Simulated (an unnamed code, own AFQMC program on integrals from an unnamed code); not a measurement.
# CHAl (singlet): quantum Monte Carlo beside coupled cluster at scale of all distances = 1.285, 6-31G

Aim: compute CHAl (singlet) with auxiliary-field quantum Monte Carlo on the same integrals as coupled cluster, and set the energies side by side.

Computed with the unnamed code, Gaussian basis, and an in-house AFQMC program on its integrals; all values are calculated. Level: 6-31G, frozen cores.

To be run: Full CI; PBE (unrestricted); CCSD(T) on RHF; Full CI; r2SCAN (unrestricted); PBE0 (unrestricted); CCSDT(Q) on RHF; B3LYP (unrestricted); wB97M-V (unrestricted); CCSDTQ on RHF; B2PLYP (unrestricted); Phaseless AFQMC, CISD trial on RHF; Phaseless AFQMC, CISD trial on RHF; UHF; CCSD(T) on UHF; Full CI in the symmetry of the determinant; CCSDT(Q) on UHF; CCSDTQ on UHF; Phaseless AFQMC, CISD trial on UHF; Phaseless AFQMC, CISD trial on UHF; Phaseless AFQMC, CISD trial on UHF.

14 further runs of the same task are left out: 2 for a known fault of the program, 12 that didn't finish.

## (1) The geometry

The geometry derives from a PBE0/def2-TZVP stationary point (not a proven minimum). All distances are scaled together.

3 atoms, charge 0, spin multiplicity 1.

Atoms are counted from 1 here; the program's logs count them from 0.

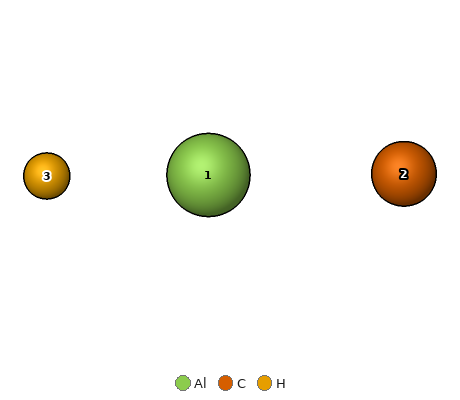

The structure; aluminium green, carbon orange, hydrogen amber; atoms are numbered from 1 in the order of the file.

Coordinates:

```tsv
atom	x (Å)	y (Å)	z (Å)
Al1	0.0000	0.0000	0.1424
C2	0.0000	0.0000	-2.3293
H3	0.0000	0.0000	2.1870
```

## (2) Full CI

in.yaml

```yaml
crystal:
  periodic: [false, false, false]
  atoms:
    - {symbol: Al, position_ang: [0.000000, 0.000000, 0.142386]}
    - {symbol: C, position_ang: [0.000000, 0.000000, -2.329349]}
    - {symbol: H, position_ang: [0.000000, 0.000000, 2.186963]}
basis:
  gaussian: {orbitals: 6-31G}
correlation: {method: fci, electrons: outside_noble_gas}
```

Run with:

```
dft run in.yaml --threads 1 --pin off --events-out ev --progress --plain --max-ram 15360MiB --backend cuda --devices 0, --max-vram 18GiB
```

Standard output (excerpt; [...] marks lines left out):

```text
Functional definition: HF
  name "HF"
  cite "Fock, Z. Phys. 61, 126 (1930) doi:10.1007/BF01340294"
  parent pbe
[...]
502 factors; integrals over basis functions are off by at most 1.3e-7 eV
[...]
mean field -7619.55205549 eV, -280.0133733212 hartree, gradient 2.6e-6 eV, S^2 0.000000; 6 other end points of the search recorded, 0 dependent functions left out; unrestricted orbitals would lower it
determinant -7619.55205549 eV, -280.0133733212 hartree, with singles and doubles -7623.56142188 eV, -280.1607148186 hartree
determinant -7617.25389138 eV, -279.9289173481 hartree, with singles and doubles -7620.50018504 eV, -280.0482164398 hartree
unrestricted determinant -7620.98593684 eV, -280.0660674890 hartree, S^2 1.2713
6 core orbitals not correlated: weight in the atoms' cores, before any rotation towards them, 1.000 or more for the frozen orbitals, at most 0.000 for the correlated occupied ones
reference -7619.55205549 eV, -280.0133733212 hartree; 4, 4 occupied and 14, 14 virtual orbitals, 502 factors
state -7624.05025487 eV, -280.1786790997 hartree
Total energy: -7624.05025487 eV, -280.1786790997 hartree
```

Wall time 11 s (1 × NVIDIA H100 80GB HBM3 with 1 thread of AMD EPYC 7R13 (Zen 3), shared host); peak host memory 1.5 GiB.

From the report: 2,341,648 determinants, symmetry A1.

## (3) PBE (unrestricted)

in.yaml, as its differences from that of step 2:

```diff
@@ -8,2 +8,4 @@
   gaussian: {orbitals: 6-31G}
-correlation: {method: fci, electrons: outside_noble_gas}
+magnetization: {spin_polarized: true, initial_magnetization: 0}
+hamiltonian: {xc: {name: PBE}}
+output: {orbitals: {seedname: orbitals}}
```

Run with:

```
dft run in.yaml --threads 1 --pin off --events-out ev --progress --plain --max-ram 5120MiB --backend cpu
```

Standard output (excerpt; [...] marks lines left out):

```text
Functional definition: PBE
  name "PBE"
  cite "Perdew, Burke & Ernzerhof, Phys. Rev. Lett. 77, 3865 (1996) doi:10.1103/PhysRevLett.77.3865"
  parent pbe
[...]
297 factors; integrals over basis functions are off by at most 1.3e-4 eV
[...]
mean field -7636.30771874 eV, -280.6291325885 hartree, gradient 6.6e-6 eV, S^2 1.000000; 16 other end points of the search recorded, 0 dependent functions left out
reference -7636.30775547 eV, -280.6291339382 hartree; 10, 10 occupied and 14, 14 virtual orbitals, 297 factors
Total energy: -7636.30775547 eV, -280.6291339382 hartree
```

Run time: 3.3 s. Hardware: 1 thread of AMD EPYC 7R13 (Zen 3), shared host; peak memory 1.5 GiB.

From the report: ⟨S²⟩ of the determinant 1.000 (pure singlet: 0.00). The determinant is far from a pure spin state, so its energy mixes those of several spin states (harmless only where they are near-degenerate, as at dissociation).

## (4) CCSD(T) on RHF

in.yaml, as its differences from that of step 3:

```diff
@@ -8,4 +8,3 @@
   gaussian: {orbitals: 6-31G}
-magnetization: {spin_polarized: true, initial_magnetization: 0}
-hamiltonian: {xc: {name: PBE}}
-output: {orbitals: {seedname: orbitals}}
+magnetization: {spin_polarized: false}
+correlation: {method: ccsd_t, electrons: outside_noble_gas, hamiltonian_folder: ham}
```

Run with:

```
dft run in.yaml --threads 1 --pin off --events-out ev --progress --plain --max-ram 15360MiB --backend cuda --devices 0, --max-vram 18GiB
```

Standard output (excerpt; [...] marks lines left out):

```text
Functional definition: HF
  name "HF"
  cite "Fock, Z. Phys. 61, 126 (1930) doi:10.1007/BF01340294"
  parent pbe
[...]
297 factors; integrals over basis functions are off by at most 1.3e-4 eV
[...]
mean field -7619.55203600 eV, -280.0133726050 hartree, gradient 2.7e-6 eV, S^2 0.000000; 6 other end points of the search recorded, 0 dependent functions left out; unrestricted orbitals would lower it
[...]
second order -2.50217168 eV of doubles, -0.00000000 eV of singles
cycle   1  -4.00916060 eV  change    2.0e-4 eV  update   9.1e-3
[...]
cycle  14  -4.01381707 eV  change    3.1e-6 eV  update   7.3e-6
perturbative correction -0.28016995 eV, -0.0102960558 hartree
WARN: the results are in doubt because among natural orbitals full CI differs from the method by -0.115 eV
Total energy: -7623.84602302 eV, -280.1711737174 hartree
In doubt: among natural orbitals full CI differs from the method by -0.115 eV
```

Run time: 4.1 s. Hardware: 1 × NVIDIA H100 80GB HBM3 with 1 thread of AMD EPYC 7R13 (Zen 3), shared host; peak host memory 1.5 GiB.

From the report: correlation -4.2940 eV; T1 0.122; largest double amplitude 0.19. Mind the lines of doubt at the end of the log.

This run also writes the integrals to the folder ham.

## (5) Full CI

in.yaml

```yaml
hamiltonian:
  integrals:
    folder: ../ham
correlation: {method: fci}
```

Same command.

Standard output:

```text
Functional definition: HF
  name "HF"
  cite "Fock, Z. Phys. 61, 126 (1930) doi:10.1007/BF01340294"
  parent pbe
  exchange = exact_x
  correlation = 0
reference -7619.55203600 eV, -280.0133726050 hartree; 4, 4 occupied and 14, 14 virtual orbitals, 297 factors
state -7624.05022804 eV, -280.1786781134 hartree
Total energy: -7624.05022804 eV, -280.1786781134 hartree
```

It took 7 s on 1 × NVIDIA H100 80GB HBM3 with 1 thread of AMD EPYC 7R13 (Zen 3), shared host; peak host memory 1.5 GiB.

From the report: 2,341,648 determinants.

## (6) r2SCAN (unrestricted)

in.yaml

```yaml
crystal:
  periodic: [false, false, false]
  atoms:
    - {symbol: Al, position_ang: [0.000000, 0.000000, 0.142386]}
    - {symbol: C, position_ang: [0.000000, 0.000000, -2.329349]}
    - {symbol: H, position_ang: [0.000000, 0.000000, 2.186963]}
basis:
  gaussian: {orbitals: 6-31G}
magnetization: {spin_polarized: true, initial_magnetization: 0}
hamiltonian: {xc: {name: r2SCAN}}
```

Run with:

```
dft run in.yaml --threads 1 --pin off --events-out ev --progress --plain --max-ram 5120MiB --backend cpu
```

Standard output (excerpt; [...] marks lines left out):

```text
Functional definition: r2SCAN
  name "r2SCAN"
  cite "Furness, Kaplan, Ning, Perdew & Sun, J. Phys. Chem. Lett. 11, 8208 (2020) doi:10.1021/acs.jpclett.0c02405"
  cite "Furness, Kaplan, Ning, Perdew & Sun, J. Phys. Chem. Lett. 11, 9248 (2020) doi:10.1021/acs.jpclett.0c03077"
  parent r2scan
[...]
297 factors; integrals over basis functions are off by at most 1.3e-4 eV
[...]
mean field -7639.80381223 eV, -280.7576116543 hartree, gradient 2.1e-5 eV, S^2 1.000000; 12 other end points of the search recorded, 0 dependent functions left out
reference -7639.80382653 eV, -280.7576121801 hartree; 10, 10 occupied and 14, 14 virtual orbitals, 297 factors
Total energy: -7639.80382653 eV, -280.7576121801 hartree
```

Wall time 8.5 s (1 thread of AMD EPYC 7R13 (Zen 3), shared host); peak memory 1.5 GiB.

From the report: ⟨S²⟩ of the determinant 1.000 (pure singlet: 0.00). The determinant is far from a pure spin state, so its energy mixes those of several spin states (harmless only where they are near-degenerate, as at dissociation).

## (7) PBE0 (unrestricted)

in.yaml, as its differences from that of step 6:

```diff
@@ -9,2 +9,3 @@
 magnetization: {spin_polarized: true, initial_magnetization: 0}
-hamiltonian: {xc: {name: r2SCAN}}
+hamiltonian: {xc: {name: PBE0}}
+output: {orbitals: {seedname: orbitals}}
```

Launched as before.

Standard output (excerpt; [...] marks lines left out):

```text
Functional definition: PBE0
  name "PBE0"
  cite "Adamo & Barone, J. Chem. Phys. 110, 6158 (1999) doi:10.1063/1.478522"
  cite "Perdew, Burke & Ernzerhof, Phys. Rev. Lett. 77, 3865 (1996) doi:10.1103/PhysRevLett.77.3865"
  parent pbe
[...]
297 factors; integrals over basis functions are off by at most 1.3e-4 eV
[...]
mean field -7636.64741957 eV, -280.6416163636 hartree, gradient 1.9e-5 eV, S^2 1.000000; 9 other end points of the search recorded, 0 dependent functions left out
reference -7636.64744663 eV, -280.6416173581 hartree; 10, 10 occupied and 14, 14 virtual orbitals, 297 factors
Total energy: -7636.64744663 eV, -280.6416173581 hartree
```

Run time: 2.1 s. Hardware: 1 thread of AMD EPYC 7R13 (Zen 3), shared host; peak memory 1.5 GiB.

From the report: ⟨S²⟩ of the determinant 1.000 (pure singlet: 0.00). The determinant is far from a pure spin state, so its energy mixes those of several spin states (harmless only where they are near-degenerate, as at dissociation).

## (8) CCSDT(Q) on RHF

in.yaml, as its differences from that of step 7:

```diff
@@ -8,4 +8,3 @@
   gaussian: {orbitals: 6-31G}
-magnetization: {spin_polarized: true, initial_magnetization: 0}
-hamiltonian: {xc: {name: PBE0}}
-output: {orbitals: {seedname: orbitals}}
+magnetization: {spin_polarized: false}
+correlation: {method: ccsdt_q, electrons: outside_noble_gas}
```

Run with:

```
dft run in.yaml --threads 1 --pin off --events-out ev --progress --plain --max-ram 15360MiB --backend cuda --devices 0, --max-vram 18GiB
```

Standard output (excerpt; [...] marks lines left out):

```text
Functional definition: HF
  name "HF"
  cite "Fock, Z. Phys. 61, 126 (1930) doi:10.1007/BF01340294"
  parent pbe
[...]
502 factors; integrals over basis functions are off by at most 1.3e-7 eV
[...]
mean field -7619.55205549 eV, -280.0133733212 hartree, gradient 2.6e-6 eV, S^2 0.000000; 6 other end points of the search recorded, 0 dependent functions left out; unrestricted orbitals would lower it
[...]
reference -7619.55205549 eV, -280.0133733212 hartree; 4, 4 occupied and 14, 14 virtual orbitals, 502 factors
second order -2.50220119 eV of doubles, -0.00000000 eV of singles
cycle   1  -3.09232076 eV  change   -5.9e-1 eV  update   1.4e-1
[...]
cycle  44  -4.38415609 eV  change    1.1e-7 eV  update   4.7e-7
perturbative correction -0.10817220 eV, -0.0039752551 hartree
Total energy: -7624.04438378 eV, -280.1784633411 hartree
```

Run time: 4.8 s. Hardware: 1 × NVIDIA H100 80GB HBM3 with 1 thread of AMD EPYC 7R13 (Zen 3), shared host; peak host memory 1.5 GiB.

From the report: correlation -4.4923 eV; T1 0.136; largest double amplitude 0.23.

## (9) B3LYP (unrestricted)

in.yaml, as its differences from that of step 8:

```diff
@@ -8,3 +8,3 @@
   gaussian: {orbitals: 6-31G}
-magnetization: {spin_polarized: false}
-correlation: {method: ccsdt_q, electrons: outside_noble_gas}
+magnetization: {spin_polarized: true, initial_magnetization: 0}
+hamiltonian: {xc: {name: B3LYP}}
```

Run with:

```
dft run in.yaml --threads 1 --pin off --events-out ev --progress --plain --max-ram 5120MiB --backend cpu
```

Standard output (excerpt; [...] marks lines left out):

```text
Functional definition: B3LYP
  name "B3LYP"
  cite "Stephens, Devlin, Chabalowski & Frisch, J. Phys. Chem. 98, 11623 (1994) doi:10.1021/j100096a001"
  cite "Becke, Phys. Rev. A 38, 3098 (1988) doi:10.1103/PhysRevA.38.3098"
  cite "Lee, Yang & Parr, Phys. Rev. B 37, 785 (1988) doi:10.1103/PhysRevB.37.785"
  cite "Vosko, Wilk & Nusair, Can. J. Phys. 58, 1200 (1980) doi:10.1139/p80-159"
[...]
297 factors; integrals over basis functions are off by at most 1.3e-4 eV
[...]
mean field -7641.93258300 eV, -280.8358425373 hartree, gradient 7.1e-6 eV, S^2 1.000000; 7 other end points of the search recorded, 0 dependent functions left out
reference -7641.93279516 eV, -280.8358503341 hartree; 10, 10 occupied and 14, 14 virtual orbitals, 297 factors
Total energy: -7641.93279516 eV, -280.8358503341 hartree
```

Wall time 2.2 s (1 thread of AMD EPYC 7R13 (Zen 3), shared host); peak memory 1.5 GiB.

From the report: ⟨S²⟩ of the determinant 1.000 (pure singlet: 0.00). The determinant is far from a pure spin state, so its energy mixes those of several spin states (harmless only where they are near-degenerate, as at dissociation).

## (10) wB97M-V (unrestricted)

in.yaml, as its differences from that of step 9:

```diff
@@ -9,2 +9,3 @@
 magnetization: {spin_polarized: true, initial_magnetization: 0}
-hamiltonian: {xc: {name: B3LYP}}
+hamiltonian: {xc: {name: wB97M-V}}
+output: {orbitals: {seedname: orbitals}}
```

The command is unchanged.

Standard output (excerpt; [...] marks lines left out):

```text
Functional definition: wB97M-V
  name "wB97M-V"
  cite "Mardirossian & Head-Gordon, J. Chem. Phys. 144, 214110 (2016) doi:10.1063/1.4952647"
  cite "Becke, J. Chem. Phys. 107, 8554 (1997) doi:10.1063/1.475007"
  cite "Vydrov & Van Voorhis, J. Chem. Phys. 133, 244103 (2010) doi:10.1063/1.3521275"
  # Of w^i u^j: cxij and so on, Table III.
[...]
  gx(w, u) = 1 - cx + cx01*u + cx10*w
[...]
297 factors; integrals over basis functions are off by at most 1.3e-4 eV
121 factors; integrals over basis functions are off by at most 3.9e-6 eV
[...]
mean field -7639.92433274 eV, -280.7620407013 hartree, gradient 2.2e-5 eV, S^2 1.000000; 7 other end points of the search recorded, 0 dependent functions left out
reference -7639.92437308 eV, -280.7620421841 hartree; 10, 10 occupied and 14, 14 virtual orbitals, 297 factors
Total energy: -7639.92437308 eV, -280.7620421841 hartree
```

It took 6.5 s on 1 thread of AMD EPYC 7R13 (Zen 3), shared host; peak memory 1.5 GiB.

From the report: ⟨S²⟩ of the determinant 1.000 (pure singlet: 0.00). The determinant is far from a pure spin state, so its energy mixes those of several spin states (harmless only where they are near-degenerate, as at dissociation).

(Continued in part 2 of 3.)
